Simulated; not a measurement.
# Band gap of PtSe2 (layers cut from the bulk crystal) from density functionals to GW

Aim: the gap of PtSe2 (layers cut from the bulk crystal) at several levels of theory on one structure, with the time that each takes.

Method: density functionals, hybrids and G0W0, plane waves, PAW.

**1. Starting point**

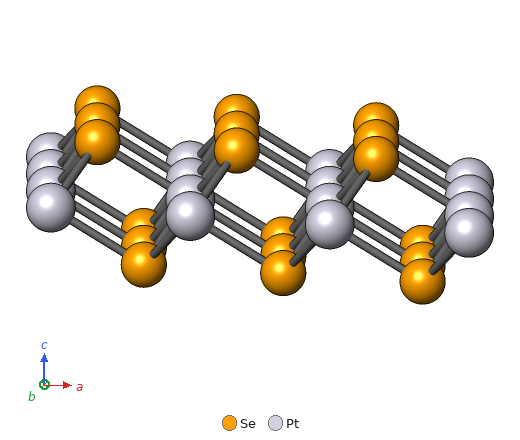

The cell as given, nearly edge on (selenium orange, platinum light grey). 3×3×1 cells are drawn. Some periodic images of atoms are drawn too.

The cell holds 3 atoms: 2 Se and 1 Pt. Its edges and angles: a = 3.710 Å, b = 3.710 Å, c = 28.500 Å, α = 90.0°, β = 90.0°, γ = 120.0°. It derives from PtSe2. Vacuum lies along c.

Coordinates:

```cif
data_structure
_symmetry_space_group_name_H-M 'P 1'
_symmetry_Int_Tables_number 1
_cell_length_a 3.7097
_cell_length_b 3.7097
_cell_length_c 28.5000
_cell_angle_alpha 90.000
_cell_angle_beta 90.000
_cell_angle_gamma 120.000
_cell_volume 339.66
loop_
_atom_site_label
_atom_site_type_symbol
_atom_site_fract_x
_atom_site_fract_y
_atom_site_fract_z
_atom_site_occupancy
Se1 Se 0.66667 0.33333 0.45361 1
Pt2 Pt 0.00000 0.00000 0.50000 1
Se3 Se 0.33333 0.66667 0.54639 1
```

The structure was relaxed with PBE-D3(BJ). At the settings of the band run the largest force is still 0.07 eV/Å. The runs that relaxed it are not among those shown. Spin-orbit coupling is left out unless a step names it. The default PAW set here is soft_2. Its files were made with PBE. The Coulomb interaction is cut off across the vacuum.

**2. PBE on the 6×6×1 mesh**

Levels along a band path and on the mesh show where this functional puts the band edges.

This step: DFT, PBE, plane waves, PAW.

File input.yaml:

```yaml
crystal:
  lattice:
    - [3.7096730211, 0.0, 0.0]
    - [-1.8548365106, 3.212671076, 0.0]
    - [0.0, 0.0, 28.5]
  atoms:
    - { symbol: Se, position: [0.6666666667, 0.3333333333, 0.4536101987] }
    - { symbol: Pt, position: [0.0, 0.0, 0.5] }
    - { symbol: Se, position: [0.3333333333, 0.6666666667, 0.5463898013] }
  periodic: [true, true, false]
kpoints:
  mp_grid: { grid: [6, 6, 1] }
  band_path:
    path:
      - [0, 0, 0]
      - [0.5, 0, 0]
      - [0.3333333333333, 0.3333333333333, 0]
      - [0, 0, 0]
    npoints: 10
hamiltonian:
  xc: pbe
scf:
  occupations: { method: fermi_dirac, width: 0.02 }
  n_extra_bands: 5
output:
  eigenvalues: true
  forces: true
  stress: true
  write_density: true
  write_potential: true
  elf: true
  volumetric_format: npy
```

On the command line:

```console
$ dft run input.yaml --threads 3 --pin off --max-ram 92160MiB --backend cuda --events-out ev --progress --plain --runs-dir out --devices 1 --max-vram 13GiB
```

Numbers of over 12 decimals in the logs are rounded to 6 here.

The log of the run:

```text
scf.n_extra_bands = 5 over 25 filled bands (N_el = 50.0): the run solves 30 bands
GPUs: using 1 of 1 available (devices: 1).
Engine: dft, x86_64-unknown-linux-gnu
Pseudopotentials: kind: paw
Pseudopotential: Se, paw, valence charge 16, recommended cutoff 420 eV (normal), Se.paw
Pseudopotential: Pt, paw, valence charge 18, recommended cutoff 420 eV (normal), Pt.paw
Functional definition: PBE
  parameter kappa = 0.804
  parameter beta = 0.066725
  exchange = pbe_x(kappa = kappa, mu = beta*pi^2/3)
  correlation = pbe_c(beta = beta)
device memory: the entry about to start is reckoned to put 4.2 GiB on a device that reports 46.2 GiB free (of which the cap on the GPU budget leaves the run 13.0 GiB)
GPU FFT provider: cuFFT
GPU libraries: cuBLAS 13.8.2, cuFFT 12.4.0, cuSOLVER 12.3.4
Crystal: 3 atoms, lattice volume = 339.662 Å³
Basis set: ecut = 420 eV, 6671 PW (Γ), exchange–correlation on 50×50×384 points (8 copies of the dense FFT grid, shifted against one another)
Bands: 30, of which v1, the nominal top of the filled ones, is band 25 counted from 1 (24 counted from 0)
Symmetry: 12 space group operations
Space group: P-3m1 (ITA 164), of the structure as read, at distance tolerance 7.0e-5 Å
k-points: 7 of 36
Non-local potential: Se, projectors of the file, l = 0: 2, l = 1: 2, l = 2: 3, l = 3: 1
Non-local potential: Pt, projectors of the file, l = 0: 3, l = 1: 2, l = 2: 2, l = 3: 1
PAW form: soft (Blöchl's): semilocal exchange-correlation on the pseudo side does not see the compensation charge
PAW one-centre angular grid: Se, 590 points (default); XC on 64 Gauss nodes
PAW one-centre angular grid: Pt, 590 points (default); XC on 64 Gauss nodes
Initial density: superposition of atomic densities (neutral atoms: chi_scale 0, normalization atom), corrected by the library's trained network
Initial wavefunctions: pseudopotential atomic-orbital guess
GPU buffer pool allocated for 120000 grid points (all kernels)
GPU transforms: local potential and band sums: pruned to the plane-wave sphere, on 25×25×192
Functional: x = pbe(κ = 0.804, μ = 0.219515), c = pbe(β = 0.066725)
SCF iter   1: F=—  HF=-23462.357925 eV  |F-HF|=—  |Δ(HF+E_count)|=         —  Δρ=1.54e-3  dr2=9.61e-3  ethr=1.77e-3  ⟨swp⟩=13.0  Hψ=1277  notcnv=0
preconditioner: auto → Resta (q_TF=auto, 1.982 Å⁻¹)  ε∞=2.0  [insulator: Δε(μ)=1.654 eV  Ē_g=9.360 eV  σ=0.020 eV  W_gap=1.00  n_scr=34 (ndim 8)  ℏωp=9.5 eV  f_vac=0.782  D(μ)=0.00/eV (n_scr^D=0)  ε∞_Penn≈2.0  vacuum switching on, ρ_ref=6.4e-3 e/Å³]
SCF iter   2: F=—  HF=-23462.351234 eV  |F-HF|=—  |Δ(HF+E_count)|=   6.69e-3  Δρ=1.18e-3  dr2=9.03e-3  ethr=1.92e-5  ⟨swp⟩=4.3  Hψ=649  notcnv=0  defer=7
SCF iter   3: F=—  HF=-23462.349888 eV  |F-HF|=—  |Δ(HF+E_count)|=   1.35e-3  Δρ=4.52e-4  dr2=4.22e-4  ethr=1.81e-5  ⟨swp⟩=2.7  Hψ=287  notcnv=0  defer=7
SCF iter   4: F=—  HF=-23462.350132 eV  |F-HF|=—  |Δ(HF+E_count)|=   2.44e-4  Δρ=1.42e-4  dr2=1.01e-4  ethr=8.43e-7  ⟨swp⟩=3.0  Hψ=491  notcnv=0  defer=7
SCF iter   5: F=—  HF=-23462.350026 eV  |F-HF|=—  |Δ(HF+E_count)|=   1.06e-4  Δρ=3.22e-5  dr2=2.66e-6  ethr=2.03e-7  ⟨swp⟩=3.0  Hψ=321  notcnv=0  defer=7
SCF iter   6: F=—  HF=-23462.350269 eV  |F-HF|=—  |Δ(HF+E_count)|=   2.43e-4  Δρ=1.23e-5  dr2=7.53e-7  ethr=5.32e-9  ⟨swp⟩=3.6  Hψ=413  notcnv=0  defer=7
SCF iter   7: F=-23462.350268 eV  HF=-23462.350268 eV  |F-HF|=2.67e-8  |Δ(HF+E_count)|=   8.82e-8  Δρ=3.56e-6  dr2=6.55e-8  ethr=2.00e-10  ⟨swp⟩=22.7  Hψ=2300  notcnv=0
SCF 1 converged in 7 iterations: F = -23462.350268 eV  dr2 = 6.55e-8
[...]
device memory: the entry about to start is reckoned to put 3.0 GiB on a device that reports 48.5 GiB free (of which the cap on the GPU budget leaves the run 13.0 GiB)
NSCF: frozen V_eff on 31 k-points
WARN: The input density's exchange-correlation potential varies sharply where the density is thin. Do not read a vacuum level from v_tot or v_xc, or from such a field of the output density. On a cell that repeats whose density bears no net charge and no dipole along the vacuum's axis use v_es (v_loc + v_h of the components); under efield.dipole_correction with no amplitude use v_es + v_field, which holds any external [...]
SCF converged after 7 iterations
Free energy (F): -23462.350268 eV
Harris-Foulkes:  -23462.350268 eV  (|F-HF|=2.67e-8)
Internal energy: -23462.350268 eV  (E = F + TS)
E sigma→0 (E₀):  -23462.350268 eV
Fermi energy:    -4.857842 eV
--- Per-component energies (eV) ---
  E_band       = -1847.280910
  E_kinetic    = 873.330374
  E_local      = -116614.811467  (includes V_loc(G=0)·N_el)
  E_nonlocal   = -990.975564
  E_hartree    = 57618.355208
  E_xc         = -469.801811
  E_vxc        = -498.640837  (∫ρ·V_xc dr)
  E_paw        = -13277.681098  (= ΣΔE_a)
  E_vpaw       = 147.063848  (= ΣTr[D̂ρ^β])
  E_aug_tail   = -0.000984  (compensation charges beyond the density's cutoff)
  E_ewald      = 49399.235075
  E_smearing   = -0.000000  (= −TS)
  E_closure    = 0.000000  (closes the sum)
  Σ components = -23462.350268   (vs F -23462.350268, Δ=0.00e0)
--- Forces (eV/Å), atoms counted from 1 ---
  atom   1  Se     0.00000000     0.00000000    -0.07492536
  atom   2  Pt     0.00000000    -0.00000000     0.00000000
  atom   3  Se    -0.00000000    -0.00000000     0.07492536
  max |Σ_I F_I| component: 1.39e-17 eV/Å
--- 2D stress c σ (N/m, compression-positive) ---
        1.229044       0.000000       0.000000
       -0.000000       1.229044       0.000000
        0.000000       0.000000       0.000000
  P = ½ c Tr σ = 1.2290 N/m
--- Band table (eV; the first three rows and the last of 7) ---
  k-point 0: bands = [... 21 lower, -6.9592, -6.3262, -5.6687, -5.6687, -2.6996, -2.6996, -1.1525 (-1.1527°), -0.4471, ... 1 higher]
  k-point 1: bands = [... 21 lower, -7.6509, -5.9419, -5.8653, -5.7360, -4.0277, -3.0199, -0.3505 (-0.3516°), -0.0379, ... 1 higher]
  k-point 2: bands = [... 21 lower, -7.9803, -7.0669, -6.5018, -6.2752, -3.8719, -3.0714, -0.6849, 0.8240, ... 1 higher]
  k-point 6: bands = [... 21 lower, -8.1986, -7.9650, -6.6463, -6.6463, -3.8837, -3.8837, 0.3922, 2.4555, ... 1 higher]
  ° read free of the cell's end (the report's vacuum.weakly_bound_levels)
```

Run time: 8.6 s. Hardware: 1 × NVIDIA H100 80GB HBM3 (shared by 6 runs) with 3 threads of AMD EPYC 7R13 (Zen 3), shared host; peak memory 1 GiB.

This step gave:

```
filled bands                    : 25
gap                             : 1.385 eV
valence top at                  : k = (0.033, 0.033, 0.000)
conduction bottom at            : k = (0.250, 0.000, 0.000)
least direct gap                : 1.579 eV
cell height                     : 28.5 Å
thickness between outer atoms   : 2.644 Å
ionisation potential (top face) : 5.665 eV
electron affinity (top face)    : 4.279 eV
```

Over mesh and path the gap is 1.385 eV, from k = (0.033, 0.033, 0.000) to k = (0.250, 0.000, 0.000). The least direct gap found is 1.579 eV, at k = (0.200, 0.000, 0.000). On the 6×6×1 mesh alone the same run gives 1.641 eV, so that mesh misses an edge of PBE: 1.641 − 1.385 = +0.256 eV. The program's warnings for this run: xc potential rough in thin density.

**3. PBE+SOC on the 6×6×1 mesh**

This run has two-component orbitals with spin-orbit coupling.

This step: DFT, PBE with spin-orbit coupling, plane waves, PAW.

input.yaml, the sections that differ from step 2:

```yaml
kpoints:
  mp_grid: { grid: [6, 6, 1] }
  band_path:
    path:
      - [0.0, 0.0, 0.0]
      - [0.5, 0.0, 0.0]
      - [0.3333333333, 0.3333333333, 0.0]
      - [0.0333333333, 0.0333333333, 0.0]
      - [0.25, 0.0, 0.0]
      - [0.2, 0.0, 0.0]
    npoints: 1
scf:
  occupations: { method: fixed }
  n_extra_bands: 10
magnetization:
  noncollinear: true
  spin_orbit: true
output:
  eigenvalues: true
  forces: true
  stress: true
# crystal, hamiltonian: as in step 2
```

The log of the run:

```text
[...]
GPUs: using 1 of 1 available (devices: 1).
[...]
non-collinear run that drives no moment, with spin-orbit: no starting moment large enough to seed its density (crystal.atoms[].spin), no starting occupations that ask for one, no magnetisation constraint and no magnetic field, so the semilocal B_xc is pinned to zero
[...]
GPU FFT provider: cuFFT
GPU libraries: cuBLAS 13.8.2, cuFFT 12.4.0, cuSOLVER 12.3.4
Crystal: 3 atoms, lattice volume = 339.662 Å³
Basis set: ecut = 420 eV, 6671 PW (Γ), exchange–correlation on 50×50×384 points (8 copies of the dense FFT grid, shifted against one another)
Bands: 60, of which v1, the nominal top of the filled ones, is band 50 counted from 1 (49 counted from 0)
Symmetry: 12 space group operations + 12 with time reversal
[...]
k-points: 7 of 36
[...]
--- Forces (eV/Å), atoms counted from 1 ---
  atom   1  Se     0.00000000     0.00000000    -0.09233394
  atom   2  Pt     0.00000000     0.00000000     0.00000000
  atom   3  Se    -0.00000000    -0.00000000     0.09233394
  max |Σ_I F_I| component: 8.67e-19 eV/Å
--- 2D stress c σ (N/m, compression-positive) ---
        1.261618       0.000000       0.000000
        0.000000       1.261618       0.000000
        0.000000       0.000000       0.000000
  P = ½ c Tr σ = 1.2616 N/m
--- Band table (eV; the first three rows and the last of 7) ---
  k-point 0: bands = [... 46 lower, -5.8327, -5.8327, -5.4679, -5.4679, -2.7249, -2.7249, -2.6797, -2.6797, ... 6 higher]
  k-point 1: bands = [... 46 lower, -5.8190, -5.8190, -5.6011, -5.6011, -4.0195, -4.0195, -3.0226, -3.0226, ... 6 higher]
  k-point 2: bands = [... 46 lower, -6.5966, -6.5966, -6.1281, -6.1281, -3.8529, -3.8529, -3.0733, -3.0733, ... 6 higher]
  k-point 6: bands = [... 46 lower, -6.7102, -6.7102, -6.5291, -6.5291, -3.8774, -3.8774, -3.8652, -3.8652, ... 6 higher]
  ° read free of the cell's end (the report's vacuum.weakly_bound_levels)
[key lines of the parts left out:]
SCF converged after 9 iterations
Magnetization: |M| = 0.0000 μB,  M = (+0.0000, +0.0000, +0.0000) μB
Free energy (F): -23497.289762 eV
Fermi energy:    -5.467910 eV
```

Elapsed: 7.8 s, on 1 × NVIDIA H100 80GB HBM3 (shared by 6 runs) with 3 threads; peak memory 1.1 GiB.

Numbers from this step:

| Item | Value |
| --- | --- |
| gap | 1.209 eV |
| valence top at | Γ |
| conduction bottom at | k = (0.250, 0.000, 0.000) |
| least direct gap | 1.432 eV |
| cell height | 28.5 Å |
| thickness between outer atoms | 2.644 Å |
| ionisation potential (top face) | 5.468 eV |
| electron affinity (top face) | 4.259 eV |

Over mesh and listed points the gap is 1.209 eV, from k = Γ to k = (0.250, 0.000, 0.000). The least direct gap found is 1.432 eV, at k = (0.200, 0.000, 0.000). On the 6×6×1 mesh alone the same run gives 1.448 eV, so that mesh misses an edge of PBE+SOC: 1.448 − 1.209 = +0.239 eV. PBE+SOC against PBE: 1.209 − 1.385 = −0.176 eV. Mesh, set of files and cutoff are the same, but the valence top lies at another k point, so this need not be the shift of one pair of states. The spin-orbit run sees mesh and listed points alone, so its gap is an upper bound: the coupling can move an edge off these points, and the change over the zone, its sign included where it is small, is not known.

**4. HSE06 on the 6×6×1 mesh**

HSE06 mixes in a quarter of exact exchange at short range.

This step: DFT, HSE06, plane waves, PAW.

input.yaml: that of step 3 with these lines changed.

```diff
@@ -22,12 +22,7 @@
 hamiltonian:
-  xc: pbe
+  xc: hse06
 scf:
   occupations: { method: fixed }
-  n_extra_bands: 10
-magnetization:
-  noncollinear: true
-  spin_orbit: true
+  n_extra_bands: 5
 output:
   eigenvalues: true
-  forces: true
-  stress: true
```

The log of the run:

```text
[...]
GPUs: using 1 of 1 available (devices: 1).
[...]
davidson cushion auto → on  (no smearing: the cushion is to keep the highest requested band from converging to the state above it; pin scf.eigensolver.cushion to override)
[...]
GPU FFT provider: cuFFT
GPU libraries: cuBLAS 13.8.2, cuFFT 12.4.0, cuSOLVER 12.3.4
Crystal: 3 atoms, lattice volume = 339.662 Å³
Basis set: ecut = 420 eV, 6671 PW (Γ)
[...]
k-point 0: bands = [... 21 lower, -7.9287, -6.8119, -6.1271, -6.1271, -2.5057, -2.5057, -0.8674, -0.3128, ... 1 higher]
  k-point 1: bands = [... 21 lower, -8.6047, -6.5915, -6.4032, -6.2913, -3.9269, -2.8190, -0.1584, 0.0826, ... 1 higher]
  k-point 2: bands = [... 21 lower, -9.0298, -7.8883, -7.2109, -6.9411, -3.7379, -2.8575, -0.3075, 1.1005, ... 1 higher]
  k-point 6: bands = [... 21 lower, -9.5591, -8.6678, -7.6011, -7.6011, -3.7145, -3.7145, 0.9189, 2.8309, ... 1 higher]
  the weakly bound empty levels are not read free of the cell's end (exact_exchange)
[key lines of the parts left out:]
Free energy (F): -23467.596751 eV
Fermi energy:    -6.127085 eV
```

Elapsed: 20 s, on 1 × NVIDIA H100 80GB HBM3 (shared by 6 runs) with 3 threads; peak memory 1.6 GiB.

Numbers from this step:

```yaml
gap: 1.949 eV
valence_top_at: Γ
conduction_bottom_at: k = (0.250, 0.000, 0.000)
least_direct_gap: 2.243 eV
ionisation_potential_top_face: 6.127 eV
electron_affinity_top_face: 4.178 eV
exact_exchange_fraction: 0.25
```

Over mesh and listed points the gap is 1.949 eV, from k = Γ to k = (0.250, 0.000, 0.000). The least direct gap found is 2.243 eV, at k = (0.200, 0.000, 0.000). On the 6×6×1 mesh alone the same run gives 2.200 eV, so that mesh misses an edge of HSE06: 2.200 − 1.949 = +0.251 eV. HSE06 against PBE: 1.949 − 1.385 = +0.564 eV. Mesh, set of files and cutoff are the same, but the valence top lies at another k point, so this need not be the shift of one pair of states.

(Part 1 of 2 ends here.)

[Paths, hosts, dates, memory and timing lines, banners, echoed tables and standing remarks are left out of the program output.]

[Logs are printed without paths, hosts, clocks, repeated set-up lines and the standing remarks that a program may print on its own settings, such as how far it seeks lower states.]

[Runs of the session that timed out or met a known fault of the program may be left out.]

[Cells called generated may have been cut or substituted from an entry of the Crystallography Open Database or the Materials Project.]

[Hosts, paths, dates, database ids (printed as entryN), source tags and the programs' standing remarks are cut or masked in the printed files.]
